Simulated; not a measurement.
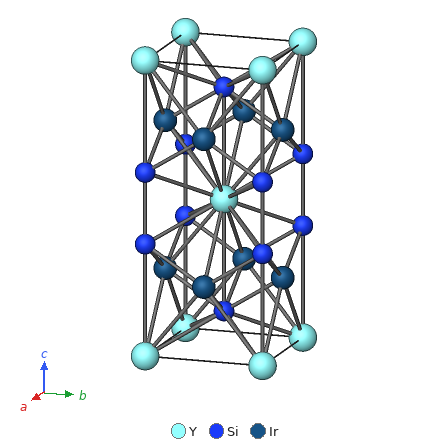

System: YSi₂Ir₂, space group I4/mmm (No. 139). The picture shows the cell.

The given structure:
```yaml
crystal:
  lattice:
    - [4.03732, 0.00000, 0.00000]
    - [0.00000, 4.03732, 0.00000]
    - [0.00000, 0.00000, 9.90900]
  atoms:
    - { symbol: Y, position: [0.00000, 0.00000, 0.00000] }
    - { symbol: Y, position: [0.50000, 0.50000, 0.50000] }
    - { symbol: Si, position: [0.00000, 0.00000, 0.37874] }
    - { symbol: Si, position: [0.50000, 0.50000, 0.12126] }
    - { symbol: Si, position: [0.50000, 0.50000, 0.87874] }
    - { symbol: Si, position: [0.00000, 0.00000, 0.62126] }
    - { symbol: Ir, position: [0.00000, 0.50000, 0.25000] }
    - { symbol: Ir, position: [0.50000, 0.00000, 0.25000] }
    - { symbol: Ir, position: [0.50000, 0.00000, 0.75000] }
    - { symbol: Ir, position: [0.00000, 0.50000, 0.75000] }
```

Method: energy, stress and cell of a relaxed crystal along a series of strains, atoms and what the cell freedom names relaxed within the symmetry; stress is positive in compression; plane waves with PAW datasets, Γ-centred k mesh; energies extrapolated to zero smearing. Level: PBEsol, no spin polarisation.

- wave cutoff: 420 eV
- k mesh: 10×10×4
- occupations: Gaussian
- smearing width: 0.1 eV
- strain kind: uniaxial along a
- cell freedom: lengths b and c free, angles held

Predict the energy change, stress xx, volume change and c/a against strain. The strain takes the values −4, −2, 0, 2 %.

The energy rises on both sides of the starting structure, which is therefore a minimum along this path. The energy change is 21.74 meV/atom at strain −4 % and 4.83 meV/atom at 2 %; the lowest computed point is at strain 0 % (0.00 meV/atom), and no other minimum shows among the points. The stress xx falls from 10.51 GPa at strain −4 % to −5.00 GPa at 2 %, and changes sign near 0 %. The volume change rises from −1.55 % at strain −4 % to 0.86 % at 2 %.

| strain (%) | energy change (meV/atom) | stress xx (GPa) | volume change (%) | c/a |
| --- | --- | --- | --- | --- |
| −4 | 21.74 | 10.51 | −1.55 | 2.5809 |
| −2 | 5.51 | 5.35 | −0.83 | 2.5141 |
| 0 | 0.00 | 0.10 | 0.00 | 2.4544 |
| 2 | 4.83 | −5.00 | 0.86 | 2.3947 |

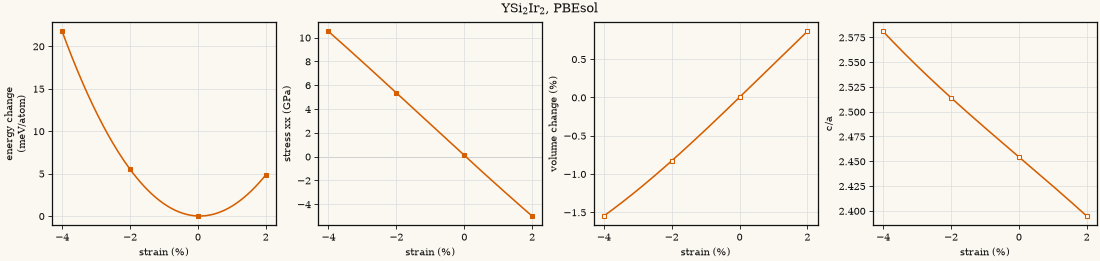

Caveats: given cell holds a small stress on this mesh.

Wall time of the runs with 10 atoms in the input: PBEsol single point, 38 s on one thread of Arm Neoverse V2; PBEsol cell relaxation (3 runs), 7.4 to 8.7 min each on one thread of Arm Neoverse V1. Launch command: `dft run input.yaml --threads 1 --pin off --max-ram 2560MiB --backend cpu --events-out ev --progress --plain --runs-dir out`. This isn't a like-for-like benchmark. The hosts were shared with other jobs. The program was a development build.
